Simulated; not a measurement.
## WC (Qusongite, P-6m2): pressure against volume, fitted and tested on a withheld row

System: WC (Qusongite, P-6m2), 1 C and 1 W in the cell. From the study “WC (Qusongite, P-6m2): zone-centre modes under pressure”.

Method: DFT LDA, scalar-relativistic, plane waves, PAW; PAW set soft_1. Settings shared by all rows: cutoff 420 eV. Spin-orbit coupling is left out, which can matter for the heavy elements here. The PAW files were made for PBE; the program adapts parts of them to the functional of the run, but their partial waves stay those of PBE, an approximation that was not tested in this session. Only the zone centre was solved, so an instability at another wavevector cannot show here.

Each row is one cell with its response, relaxed at fixed volume as far as symmetry leaves anything free; energies are extrapolated to zero smearing, and E0 is that at rest; shape and atoms are relaxed in each cell where symmetry leaves them free; all runs use 18×18×16 k points and Methfessel-Paxton smearing of 0.2 eV.

Results; the value marked ? is withheld:

```
volume (Å³/atom)  pressure (GPa)
          9.1171               ?
          9.3197           41.87
          9.5223           29.71
          9.7249           18.75
          9.9275            8.88
          10.029            4.33
           10.13            0.00
          10.333           -8.00
          10.535          -15.20
          10.738          -21.69
```

Q: Fit the rows given and predict the pressure at volume = 9.1171 Å³/atom.

**Law.** The bulk modulus is B = −dP/d ln V, and it changes with volume, so the pressure is fitted as a parabola in u = ln(V/10.029). In symbols, P = c0 + c1 u + c2 u², with pressure in GPa.

**Fit.** Least squares on 9 rows gives c0 = 4.3137, c1 = -442.926 and c2 = 927.479.

```
volume (Å³/atom)          u  computed      fit  computed − fit
          9.3197   -0.07335     41.87   41.793           0.077
          9.5223  -0.051844     29.71   29.770          -0.060
          9.7249  -0.030791     18.75   18.831          -0.081
          9.9275  -0.010172      8.88    8.915          -0.035
          10.029          0      4.33    4.314           0.016
           10.13    0.01002      0.00   -0.031           0.031
          10.333   0.029862     -8.00   -8.086           0.086
          10.535   0.049222    -15.20  -15.241           0.041
          10.738   0.068308    -21.69  -21.614          -0.076
```

At V = 10.029, where u = 0, the slope gives B = −dP/d ln V = 443 GPa. The fit crosses zero pressure at u = 0.00995, V = 10.13 Å³/atom.

**Prediction.** At volume = 9.1171 Å³/atom, u = -0.095329, so the law predicts 54.966 GPa. The computed value is 55.39 GPa, 0.424 above the prediction (0.8 % of it). The row lies beyond the fitted rows, so this is an extrapolation. The miss is 7 times the rms residual of the fit, 0.061.

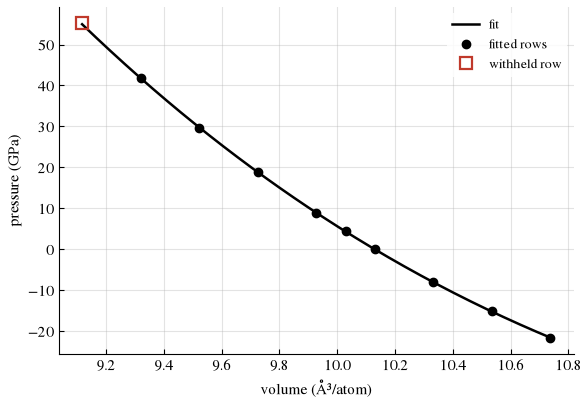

The rows, the fitted law and the withheld row.

Measured cost of this study's runs, whether or not they are used above (LDA, WC, 2 atoms, cutoff 420 eV), all on 4 threads of Intel Xeon at 2.70GHz, shared host:

| run | k-mesh | runs | wall time |
| --- | --- | --- | --- |
| cell relaxation | 9×9×8 | 1 | 3.7 s |
| cell relaxation | 18×18×14 | 1 | 12 s |
| cell relaxation | 18×18×16 | 10 | 9.1 to 18 s each |
| DFPT phonons | 18×18×16 | 10 | 26 to 33 s each |

[Logs are printed without paths, hosts, clocks, repeated set-up lines and the standing remarks that a program may print on its own settings, such as how far it seeks lower states.]

[Hosts, paths, dates, database ids (printed as entryN), source tags and the programs' standing remarks are cut or masked in the printed files.]
